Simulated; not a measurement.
**A series of single points on Al$_{12}$NO**

System: Al$_{12}$NO (slab, 14 atoms in the cell).
Method: DFT PBE, scalar-relativistic, plane waves, PAW, spin-polarised.

The 5 runs differ only in the geometry, by a shift of atoms along one path in a fixed cell. The shift s is measured from run 3: N13 moves along the Cartesian direction (0.00, −1.00, 0.00), and O14 with it in fixed proportion. The structure derives from an entry of the Crystallography Open Database.

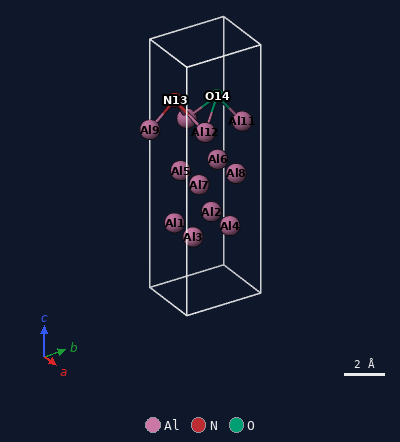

Figure 1. The structure of run 3 (ball-and-stick view of the cell of the calculation, with the vacuum cut short, seen slightly off an axis; atoms are numbered from 1 in the order of the input).

## Input of run 3
```yaml
crystal:
  lattice:
    - [5.7143028096, 0.0, 0.0]
    - [-2.8571514048, 4.948731398, 0.0]
    - [0.0, 0.0, 22.6016424636]
  atoms:
    - { symbol: Al, position: [0.3333333333, 0.1666666667, 0.1769782885] }
    - { symbol: Al, position: [0.3333333333, 0.6666666667, 0.1769782885] }
    - { symbol: Al, position: [0.8333333333, 0.1666666667, 0.1769782885] }
    - { symbol: Al, position: [0.8333333333, 0.6666666667, 0.1769782885] }
    - { symbol: Al, position: [0.1666666667, 0.3333333333, 0.2787817904] }
    - { symbol: Al, position: [0.1666666667, 0.8333333333, 0.2787817904] }
    - { symbol: Al, position: [0.6666666667, 0.3333333333, 0.2787817904] }
    - { symbol: Al, position: [0.6666666667, 0.8333333333, 0.2787817904] }
    - { symbol: Al, position: [0.0, 0.0, 0.3805759903] }
    - { symbol: Al, position: [0.0, 0.5, 0.3805759903] }
    - { symbol: Al, position: [0.5, 0.0, 0.3805759903] }
    - { symbol: Al, position: [0.5, 0.5, 0.3805759903] }
    - { symbol: "N", position: [0.1358798438, 0.2717596877, 0.4442881742], spin: 1.0 }
    - { symbol: O, position: [0.3641201562, 0.7282403123, 0.4442881742] }
basis:
  ecutwfc: 420
kpoints:
  mp_grid: { grid: [6, 6, 1] }
hamiltonian:
  xc: pbe
scf:
  occupations: { method: gaussian, width: 0.1 }
output:
  forces: true
  eigenvalues: true
  populations: true
magnetization:
  spin_polarized: true
efield:
  axis: 3
  dipole_correction: true
  ramp_width: 0.04
```

Command:
```bash
dft run input.yaml --threads 4 --pin off --max-ram 12288MiB --backend cpu --events-out ev --progress --plain --runs-dir out
```

Run 4 differs from it as follows:
```diff
-    - { symbol: "N", position: [0.1358798438, 0.2717596877, 0.4442881742], spin: 1.0 }
-    - { symbol: O, position: [0.3641201562, 0.7282403123, 0.4442881742] }
+    - { symbol: "N", position: [0.1163798968, 0.2327597936, 0.4442881742], spin: 1.0 }
+    - { symbol: O, position: [0.3836201032, 0.7672402064, 0.4442881742] }
```

## Results, with one run withheld

```csv
run,shift s of N13 (Å),"free energy per atom, from the lowest run given (meV)",force along the path (eV/Å)
1,−0.4650,66.77,7.753
2,−0.3340,42.19,−0.249
3,0.0000,0.00,3.223
4,0.1930,?,?
5,0.4005,7.15,−4.093
```

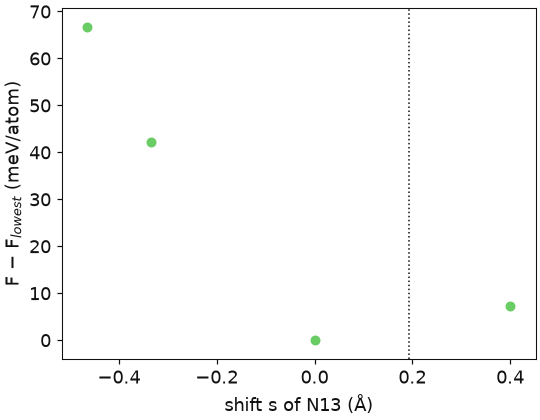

Figure 2. Free energy per atom of the runs given; the dotted line marks run 4.

Fit the runs given and predict run 4.

A quadratic polynomial in the coordinate, fitted to the 4 runs given, misses them by at most 1.45 meV per atom. With x = s + 0.0996, it reads F = 8.3743 − 94.924 x + 184.18 x² (meV per atom). At run 4 it gives −3.63 meV per atom, and the run itself gives −23.94. The slope of the fit gives a force −dF/ds of −0.180 eV/Å along the path (summed over the atoms that move), and the printed forces give −0.052 eV/Å. The fit has its minimum at s = 0.1581 Å. So low a polynomial doesn't follow these energies more closely.

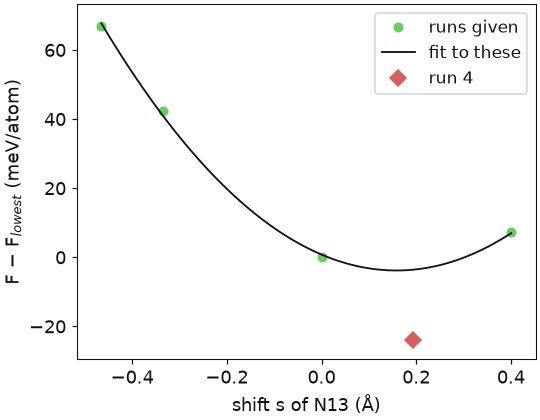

Figure 3. The fit and the withheld run.

## Output, shortened to warnings, some set-up lines, iterations and results (run 4)
```
WARN: the starting moments were not kept: the SCF closed with an absolute magnetisation of 1.9e-5 μB, where they sum to 1 μB in size (1 site). That is at most 0.1 of that sum. Measured as dr2_m measures the in/out step, that magnetisation stands 5.1e-11 eV from none, at or under the dr2_threshold of 1.0e-7 eV: it is no larger than a step whose dr2_m would equal this threshold. The system may hold …
Basis set: ecut = 420 eV, 12591 PW (Γ), exchange–correlation on 80×80×320 points (8 copies of the dense FFT grid, shifted against one another)
Symmetry: 2 space group operations
k-points: 13 of 36 (time reversal used)
Initial density: superposition of atomic densities (neutral atoms: chi_scale 0, normalization atom)
[...]
SCF iter   1: F=—  HF=-7402.597194 eV  |F-HF|=—  |Δ(HF+E_count)|=         —  Δρ=3.01e-2 (↑2.07e-2 ↓3.01e-2)  dr2=4.86e1  dr2_m=2.94e-1  M=0.135 μB ∫|m|=0.385 μB  β_m=0.30  …
SCF iter   2: F=—  HF=-7398.320682 eV  |F-HF|=—  |Δ(HF+E_count)|=    4.28e0  Δρ=1.56e-2 (↑1.01e-2 ↓1.56e-2)  dr2=1.43e1  dr2_m=1.07e-1  M=0.142 μB ∫|m|=0.431 μB  β_m=0.30  …
SCF iter   3: F=—  HF=-7396.993910 eV  |F-HF|=—  |Δ(HF+E_count)|=    1.33e0  Δρ=8.87e-3 (↑8.87e-3 ↓6.60e-3)  dr2=4.43e0  dr2_m=2.30e-2  M=0.293 μB ∫|m|=0.557 μB  β_m=0.30  …
SCF iter   4: F=—  HF=-7396.827680 eV  |F-HF|=—  |Δ(HF+E_count)|=   1.66e-1  Δρ=3.92e-3 (↑3.92e-3 ↓3.53e-3)  dr2=2.63e-1  dr2_m=2.56e-2  M=0.205 μB ∫|m|=0.471 μB  β_m=0.30  …
SCF iter   5: F=—  HF=-7396.789376 eV  |F-HF|=—  |Δ(HF+E_count)|=   3.83e-2  Δρ=2.41e-3 (↑1.69e-3 ↓2.41e-3)  dr2=4.69e-2  dr2_m=1.91e-2  M=0.186 μB ∫|m|=0.426 μB  β_m=0.30  …
[... 11 lines ...]
SCF iter  17: F=—  HF=-7396.815315 eV  |F-HF|=—  |Δ(HF+E_count)|=   5.76e-7  Δρ=1.68e-6 (↑1.65e-6 ↓1.68e-6)  dr2=4.08e-8  dr2_m=1.28e-8  M=0.000 μB ∫|m|=0.000 μB  β_m=0.87  …
SCF iter  18: F=—  HF=-7396.815315 eV  |F-HF|=—  |Δ(HF+E_count)|=   6.01e-8  Δρ=5.49e-7 (↑4.84e-7 ↓5.49e-7)  dr2=1.48e-9  dr2_m=1.28e-9  M=-0.000 μB ∫|m|=0.000 μB  β_m=0.89  …
SCF iter  19: F=—  HF=-7396.815315 eV  |F-HF|=—  |Δ(HF+E_count)|=   7.00e-9  Δρ=2.28e-7 (↑2.28e-7 ↓1.94e-7)  dr2=2.28e-10  dr2_m=2.31e-10  M=-0.000 μB ∫|m|=0.000 μB  β_m=0.94 …
SCF iter  20: F=-7396.815315 eV  HF=-7396.815315 eV  |F-HF|=4.09e-11  |Δ(HF+E_count)|=  8.34e-10  Δρ=7.25e-8 (↑7.25e-8 ↓7.22e-8)  dr2=1.26e-10  dr2_m=2.62e-11  M=-0.000 μB …
SCF 1 converged in 20 iterations: F = -7396.815315 eV  dr2 = 1.26e-10
WARN: the starting moments were not kept: the SCF closed with an absolute magnetisation of 1.9e-5 μB, where they sum to 1 μB in size (1 site). That is at most 0.1 of that sum. Measured as dr2_m measures the in/out step, that magnetisation stands 5.1e-11 eV from none, at or under the dr2_threshold …
SCF converged after 20 iterations
Magnetization: -0.0000 μB (23.5000 up, 23.5000 down)
Absolute magnetization: 0.0000 μB (∫|ρ↑−ρ↓|, with the PAW one-centre terms)
Spin contamination: 0.0000 ħ² per cell (⟨S²⟩ above its minimum at these occupations)
Per-site moments (μB) at R_I (Å): [(1.685219674928732e-7, 1.167846203719278), (-3.366428072672342e-7, 1.167846203719278), (1.685219674806872e-7, 1.167846203719278), (-3.984493822337438e-7, 1.167846203719278), (-8.04287373124371e-8, 1.1677757223097072), (9.343230277574441e-8, 1.1677757223097072), …
Free energy (F): -7396.815315 eV
[...]
```

The program warns: some starting moments were not kept.

Timing: 5 timed runs behind this (PBE single point; inputs of 14 atoms) took 23 to 29 s of wall time each (median 27 s), on 4 threads of Arm Neoverse V2. The hosts were shared with other jobs. The program was a development build.
